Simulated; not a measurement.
**Single-point calculation, with input and output: LuGaCoO4 (part 1 of 2)**

LuGaCoO4 (7 atoms in the cell), computed with DFT PBEsol, scalar-relativistic, plane waves, PAW, spin-polarised.

The structure derives from a Materials Project entry. Figures and captions count atoms from 1; the log counts them from 0 in places.

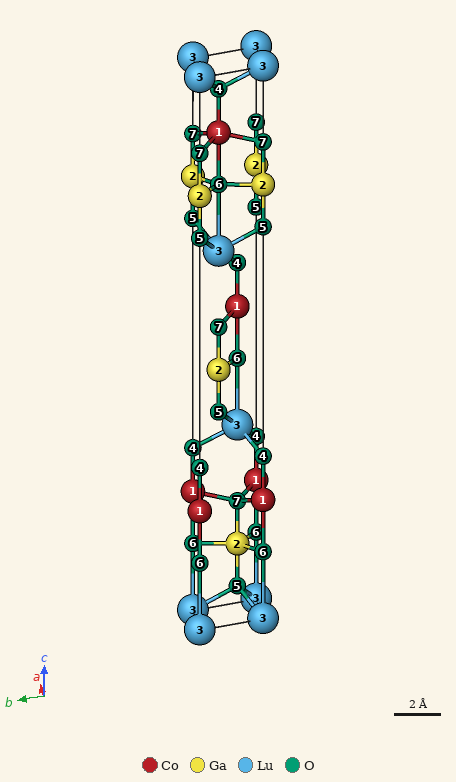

Fig. 1: The input geometry (ball-and-stick view of the cell 3 times as large as that of the calculation, set on its symmetry axes, seen at an oblique angle; atoms are numbered from 1 in the order of the input). An atom can appear more than once, as a periodic image.

### Key numbers

```tsv
quantity	value
outcome	converged
space group (tolerance 0.01 Å)	R3m (160)
electrons treated	79
free energy	−25695.5631 eV
Fermi energy	11.535 eV
gap on the k-point mesh	0.11 eV
net moment of the cell	3.00 μB
integrated absolute moment	3.02 μB
pressure	−7.15 GPa
largest force (length of the vector)	0.373 eV/Å
hardware	8 threads of Arm Neoverse V2, 24 GiB of memory available, shared host
wall time	10 s (CPU time 76 s)
peak memory	0.63 GiB
```

### Remarks

The electronic state found may not be the lowest one. Semilocal DFT without U tends to delocalise the d electrons of such compounds and to underestimate the gap. The cell is under a tension of 7.1 GPa at this level, so it is not at its equilibrium volume.

### The input
```yaml
crystal:
  lattice:
    - [1.71789621, 0.99182784, 8.46687801]
    - [-1.71789621, 0.99182784, 8.46687801]
    - [0.0, -1.98365568, 8.46687801]
  atoms:
    - { symbol: Co, position: [0.784234, 0.784234, 0.784234], spin: 3.0 }
    - { symbol: Ga, position: [0.213719, 0.213719, 0.213719] }
    - { symbol: Lu, position: [0.998516, 0.998516, 0.998516] }
    - { symbol: O, position: [0.705236, 0.705236, 0.705236] }
    - { symbol: O, position: [0.289982, 0.289982, 0.289982] }
    - { symbol: O, position: [0.878258, 0.878258, 0.878258] }
    - { symbol: O, position: [0.136454, 0.136454, 0.136454] }
basis:
  ecutwfc: 420
kpoints:
  mp_grid: { grid: [6, 6, 6] }
hamiltonian:
  xc: pbesol
scf:
  occupations: { method: gaussian, width: 0.1 }
  lower_state_search: "off"
output:
  forces: true
  stress: true
  eigenvalues: true
  populations: true
magnetization:
  spin_polarized: true
```

Launched with:
```bash
dft run input.yaml --threads 8 --pin off --max-ram 14336MiB --backend cpu --events-out ev --progress --plain --runs-dir out
```

### Output
```
basis.fft_grid_basis auto: the FFT boxes are laid along the combinations [[1, 0, -1], [0, 1, -1], [0, 0, 1]] of the cell's own vectors, 3.436, 3.436 and 8.696 Å long. The dense box has 24×24×60 points. Along the cell's own vectors, as sized, it would have 60×60×60, 6.25 times as many. Of the 6 symmetry operations that the crystal satisfies within crystal.symmetry.tolerance (time reversal apart; of a slab, those that keep its plane) the dense box along the cell's own vectors carries 6, and the one as laid loses 4 of those. basis.fft_grid_basis: typed keeps the cell's own vectors: state it where this run's energies or levels are differenced outside the engine with another run's, or held beside a run that keeps those vectors.
Lu: projections on atomic orbitals take those of the free atom [Kr 4d10] 4f14 5s2 5p6 5d1 6s2, of charge +0.00 (hamiltonian.pseudopotentials.projection_atoms); the dataset's partial waves leave at most 5.1e-5 of an orbital's norm unspanned inside its sphere
Engine: dft, aarch64-unknown-linux-gnu
Pseudopotentials: kind: paw
Pseudopotential: Co, paw, valence charge 17, recommended cutoff 420 eV (normal), Co.paw
Pseudopotential: Ga, paw, valence charge 13, recommended cutoff 420 eV (normal), Ga.paw
Pseudopotential: Lu, paw, valence charge 25, recommended cutoff 420 eV (normal), Lu.paw
Pseudopotential: O, paw, valence charge 6, recommended cutoff 420 eV (normal), O.paw
Functional definition: PBEsol
  exchange = pbesol_x
  correlation = pbesol_c
Crystal: 7 atoms, lattice volume = 86.558 Å³
Basis set: ecut = 420 eV, 1709 PW (Γ), FFT grids on a1−a3, a2−a3, a3, exchange–correlation on 48×48×120 points (8 copies of the dense FFT grid, shifted against one another)
Bands: 50, of which v1, the nominal top of the filled ones, is band 40 counted from 1 (39 counted from 0)
Symmetry: 6 space group operations
Space group: R3m (ITA 160), of the structure as read, at distance tolerance 4.4e-5 Å
Magnetic group: BNS 160.65 (UNI 1295), of the structure as read, at distance tolerance 4.4e-5 Å
k-points: 32 of 216 (time reversal used)
Non-local potential: Co, projectors of the file, l = 0: 3, l = 1: 2, l = 2: 3, l = 3: 1
Non-local potential: Ga, projectors of the file, l = 0: 2, l = 1: 2, l = 2: 3, l = 3: 1
Non-local potential: Lu, projectors of the file, l = 0: 3, l = 1: 2, l = 2: 2, l = 3: 3
Non-local potential: O, projectors of the file, l = 0: 2, l = 1: 2, l = 2: 1
PAW form: soft (Blöchl's): semilocal exchange-correlation on the pseudo side does not see the compensation charge
PAW frozen core: Co, regenerated for the run's functional, and the local potential with it (the file was generated under x = pbe(κ = 0.804, μ = 0.2195149727645171), c = pbe(β = 0.06672455060314922))
PAW frozen core: Ga, regenerated for the run's functional, and the local potential with it (the file was generated under x = pbe(κ = 0.804, μ = 0.2195149727645171), c = pbe(β = 0.06672455060314922))
PAW frozen core: Lu, regenerated for the run's functional, and the local potential with it (the file was generated under x = pbe(κ = 0.804, μ = 0.2195149727645171), c = pbe(β = 0.06672455060314922))
PAW frozen core: O, regenerated for the run's functional, and the local potential with it (the file was generated under x = pbe(κ = 0.804, μ = 0.2195149727645171), c = pbe(β = 0.06672455060314922))
PAW one-centre angular grid: Co, 590 points (default); XC on 64 Gauss nodes
PAW one-centre angular grid: Ga, 590 points (default); XC on 64 Gauss nodes
PAW one-centre angular grid: Lu, 590 points (default); XC on 64 Gauss nodes
PAW one-centre angular grid: O, 110 points (default); XC on 64 Gauss nodes
Initial density: superposition of atomic densities (chi_scale 0.1, normalization cell, long waves 6 % of neutral atoms (reshape's long-wave potential 1.06 eV rms, cloud 2.53 Å wide))
Starting moments: Σ|m| = 3 μB on 1 of 7 sites
Initial wavefunctions: pseudopotential atomic-orbital guess
Functional: x = pbesol(κ = 0.804, μ = 0.12345679012345678), c = pbesol(β = 0.046)
SCF iter   1: F=—  HF=-25703.915369 eV  |F-HF|=—  |Δ(HF+E_count)|=         —  Δρ=2.01e-1 (↑7.48e-2 ↓2.01e-1)  dr2=7.39e1  dr2_m=6.15e0  M=1.428 μB ∫|m|=1.506 μB  β_m=0.30  ethr=3.10e-3  ⟨swp⟩=6.2  Hψ=14070  notcnv=0  defer=5
preconditioner: auto → Kerker (q_TF=auto, 2.687 Å⁻¹)  [metal: Δε(μ)=0.004 eV  Ē_g=14.751 eV  σ=0.100 eV  W_gap=0.02  n_scr=30 (ndim 8)  ℏωp=33.2 eV  f_vac=0.002  D(μ)=5.55/eV (n_scr^D=50)]
spin=Collinear: Kerker preconditioning applied to the charge; magnetization (m = ρ↑ − ρ↓) channel mixes plain (no charge-response kernel on spin).
SCF iter   2: F=—  HF=-25701.930670 eV  |F-HF|=—  |Δ(HF+E_count)|=    1.98e0  Δρ=2.09e-1 (↑7.60e-2 ↓2.09e-1)  dr2=1.15e2  dr2_m=4.51e0  M=4.827 μB ∫|m|=4.830 μB  β_m=0.30  ethr=3.10e-3  ⟨swp⟩=4.1  Hψ=7895  notcnv=0  defer=209
SCF iter   3: F=—  HF=-25698.289667 eV  |F-HF|=—  |Δ(HF+E_count)|=    3.64e0  Δρ=5.10e-2 (↑3.59e-2 ↓5.10e-2)  dr2=9.72e0  dr2_m=7.61e-1  M=3.000 μB ∫|m|=3.019 μB  β_m=0.30  ethr=3.10e-3  ⟨swp⟩=3.6  Hψ=9178  notcnv=0  defer=221
Mixer restart at iter 3: flushing history
spin-set hold released at iteration 3 (the charge has settled, or the pull on large starting moments outlasts its swing): the magnetisation degrees of freedom join the quasi-Newton model from the next iteration; the mixer history was flushed
SCF iter   4: F=—  HF=-25697.622542 eV  |F-HF|=—  |Δ(HF+E_count)|=   6.67e-1  Δρ=3.33e-2 (↑3.00e-2 ↓3.33e-2)  dr2=7.65e0  dr2_m=3.34e-1  M=3.000 μB ∫|m|=3.028 μB  β_m=0.64  ethr=3.10e-3  ⟨swp⟩=2.1  Hψ=4313  notcnv=0  defer=259
SCF iter   5: F=—  HF=-25696.561579 eV  |F-HF|=—  |Δ(HF+E_count)|=    1.06e0  Δρ=2.61e-2 (↑1.29e-2 ↓2.61e-2)  dr2=3.57e0  dr2_m=5.90e-2  M=2.992 μB ∫|m|=3.013 μB  β_m=0.57  ethr=3.10e-3  ⟨swp⟩=4.2  Hψ=6928  notcnv=0  defer=243
SCF iter   6: F=—  HF=-25695.960988 eV  |F-HF|=—  |Δ(HF+E_count)|=   6.01e-1  Δρ=1.48e-2 (↑7.68e-3 ↓1.48e-2)  dr2=1.64e0  dr2_m=2.85e-2  M=3.005 μB ∫|m|=3.037 μB  β_m=0.68  ethr=3.10e-3  ⟨swp⟩=3.2  Hψ=5799  notcnv=0  defer=235
SCF iter   7: F=—  HF=-25695.667787 eV  |F-HF|=—  |Δ(HF+E_count)|=   2.93e-1  Δρ=7.03e-3 (↑4.88e-3 ↓7.03e-3)  dr2=5.30e-1  dr2_m=7.77e-3  M=3.000 μB ∫|m|=3.026 μB  β_m=0.78  ethr=2.07e-3  ⟨swp⟩=3.4  Hψ=4443  notcnv=0  defer=242
SCF iter   8: F=—  HF=-25695.587374 eV  |F-HF|=—  |Δ(HF+E_count)|=   8.04e-2  Δρ=4.86e-3 (↑3.09e-3 ↓4.86e-3)  dr2=8.11e-2  dr2_m=2.82e-3  M=3.000 μB ∫|m|=3.025 μB  β_m=0.76  ethr=6.70e-4  ⟨swp⟩=4.1  Hψ=6059  notcnv=0  defer=238
SCF iter   9: F=—  HF=-25695.578239 eV  |F-HF|=—  |Δ(HF+E_count)|=   9.13e-3  Δρ=5.13e-3 (↑3.96e-3 ↓5.13e-3)  dr2=6.18e-2  dr2_m=6.63e-4  M=3.000 μB ∫|m|=3.021 μB  β_m=0.65  ethr=1.03e-4  ⟨swp⟩=3.0  Hψ=7842  notcnv=0  defer=238
SCF iter  10: F=—  HF=-25695.564275 eV  |F-HF|=—  |Δ(HF+E_count)|=   1.40e-2  Δρ=1.96e-3 (↑1.55e-3 ↓1.96e-3)  dr2=1.54e-2  dr2_m=1.47e-4  M=3.001 μB ∫|m|=3.025 μB  β_m=0.69  ethr=7.82e-5  ⟨swp⟩=2.2  Hψ=6141  notcnv=0  defer=238
SCF iter  11: F=—  HF=-25695.562853 eV  |F-HF|=—  |Δ(HF+E_count)|=   1.42e-3  Δρ=7.60e-4 (↑6.23e-4 ↓7.60e-4)  dr2=4.64e-3  dr2_m=1.94e-5  M=3.000 μB ∫|m|=3.024 μB  β_m=0.84  ethr=1.95e-5  ⟨swp⟩=2.0  Hψ=5782  notcnv=0  defer=238
SCF iter  12: F=—  HF=-25695.563070 eV  |F-HF|=—  |Δ(HF+E_count)|=   2.17e-4  Δρ=5.24e-4 (↑4.05e-4 ↓5.24e-4)  dr2=1.24e-3  dr2_m=2.07e-5  M=3.000 μB ∫|m|=3.023 μB  β_m=0.87  ethr=5.88e-6  ⟨swp⟩=2.0  Hψ=4959  notcnv=0  defer=238
SCF iter  13: F=—  HF=-25695.563071 eV  |F-HF|=—  |Δ(HF+E_count)|=   1.08e-6  Δρ=2.79e-4 (↑2.79e-4 ↓2.46e-4)  dr2=2.71e-4  dr2_m=8.83e-7  M=3.000 μB ∫|m|=3.023 μB  β_m=0.84  ethr=1.57e-6  ⟨swp⟩=2.0  Hψ=5146  notcnv=0  defer=238
SCF iter  14: F=—  HF=-25695.563045 eV  |F-HF|=—  |Δ(HF+E_count)|=   2.65e-5  Δρ=1.39e-4 (↑1.17e-4 ↓1.39e-4)  dr2=6.33e-5  dr2_m=8.85e-7  M=3.000 μB ∫|m|=3.023 μB  β_m=0.84  ethr=3.43e-7  ⟨swp⟩=2.1  Hψ=5418  notcnv=0  defer=238
SCF iter  15: F=—  HF=-25695.563100 eV  |F-HF|=—  |Δ(HF+E_count)|=   5.55e-5  Δρ=6.63e-5 (↑5.93e-5 ↓6.63e-5)  dr2=2.32e-5  dr2_m=1.24e-7  M=3.000 μB ∫|m|=3.023 μB  β_m=0.86  ethr=8.01e-8  ⟨swp⟩=2.1  Hψ=5255  notcnv=0  defer=240
SCF iter  16: F=—  HF=-25695.563099 eV  |F-HF|=—  |Δ(HF+E_count)|=   9.94e-7  Δρ=5.58e-5 (↑4.47e-5 ↓5.58e-5)  dr2=1.43e-5  dr2_m=5.57e-8  M=3.000 μB ∫|m|=3.023 μB  β_m=0.84  ethr=2.93e-8  ⟨swp⟩=2.2  Hψ=5414  notcnv=0  defer=240
SCF iter  17: F=—  HF=-25695.563098 eV  |F-HF|=—  |Δ(HF+E_count)|=   1.02e-6  Δρ=1.96e-5 (↑1.96e-5 ↓1.96e-5)  dr2=3.46e-6  dr2_m=4.85e-9  M=3.000 μB ∫|m|=3.023 μB  β_m=0.87  ethr=1.81e-8  ⟨swp⟩=2.0  Hψ=5148  notcnv=0  defer=240
SCF iter  18: F=—  HF=-25695.563099 eV  |F-HF|=—  |Δ(HF+E_count)|=   4.71e-7  Δρ=1.24e-5 (↑1.06e-5 ↓1.24e-5)  dr2=1.63e-6  dr2_m=9.30e-9  M=3.000 μB ∫|m|=3.023 μB  β_m=0.77  ethr=4.38e-9  ⟨swp⟩=2.3  Hψ=5545  notcnv=0  defer=240
SCF iter  19: F=—  HF=-25695.563098 eV  |F-HF|=—  |Δ(HF+E_count)|=   4.67e-7  Δρ=1.75e-5 (↑1.28e-5 ↓1.75e-5)  dr2=1.31e-6  dr2_m=1.18e-8  M=3.000 μB ∫|m|=3.023 μB  β_m=0.64  ethr=2.07e-9  ⟨swp⟩=3.0  Hψ=5502  notcnv=0  defer=240
SCF iter  20: F=—  HF=-25695.563098 eV  |F-HF|=—  |Δ(HF+E_count)|=   2.55e-7  Δρ=5.15e-6 (↑4.56e-6 ↓5.15e-6)  dr2=3.28e-7  dr2_m=1.10e-9  M=3.000 μB ∫|m|=3.023 μB  β_m=0.82  ethr=1.66e-9  ⟨swp⟩=2.0  Hψ=4234  notcnv=0  defer=240
SCF iter  21: F=—  HF=-25695.563098 eV  |F-HF|=—  |Δ(HF+E_count)|=   3.03e-8  Δρ=6.88e-6 (↑5.86e-6 ↓6.88e-6)  dr2=2.32e-7  dr2_m=1.04e-9  M=3.000 μB ∫|m|=3.023 μB  β_m=0.77  ethr=4.15e-10  ⟨swp⟩=2.3  Hψ=5359  notcnv=0  defer=240
iter 22 met the thresholds in force, and the SCF goes on: an eigenvalue changes by 0.63 meV, over its tolerance of 0.50 meV (output.eigenvalues, Limitations)
SCF iter  22: F=-25695.563098 eV  HF=-25695.563098 eV  |F-HF|=3.12e-8  |Δ(HF+E_count)|=   2.76e-8  Δρ=3.10e-6 (↑2.32e-6 ↓3.10e-6)  dr2=3.95e-8  dr2_m=6.01e-10  M=3.000 μB ∫|m|=3.023 μB  β_m=0.74  ethr=1.27e-10  ⟨swp⟩=14.3  Hψ=21660  notcnv=0
iter 23 met the thresholds in force, and the SCF goes on: an eigenvalue changes by 0.74 meV, over its tolerance of 0.50 meV (output.eigenvalues, Limitations)
SCF iter  23: F=-25695.563098 eV  HF=-25695.563098 eV  |F-HF|=6.86e-9  |Δ(HF+E_count)|=   3.54e-9  Δρ=1.42e-6 (↑1.25e-6 ↓1.42e-6)  dr2=9.38e-9  dr2_m=2.07e-10  M=3.000 μB ∫|m|=3.023 μB  β_m=1.00  ethr=5.00e-11  ⟨swp⟩=3.3  Hψ=13204  notcnv=0
Mixer restart at iter 23: flushing history
SCF iter  24: F=-25695.563098 eV  HF=-25695.563098 eV  |F-HF|=8.03e-8  |Δ(HF+E_count)|=   2.13e-8  Δρ=4.01e-6 (↑2.55e-6 ↓4.01e-6)  dr2=5.91e-8  dr2_m=1.25e-9  M=3.000 μB ∫|m|=3.023 μB  ethr=1.19e-11  ⟨swp⟩=3.2  Hψ=14442  notcnv=0
SCF 1 converged in 24 iterations: F = -25695.563098 eV  dr2 = 5.91e-8
  greatest PAW one-centre occupation: 1.004 electrons in one spin orbital (limit 2), on the Co atom at site 0 (counted from 0), in its partial waves of l = 1
```
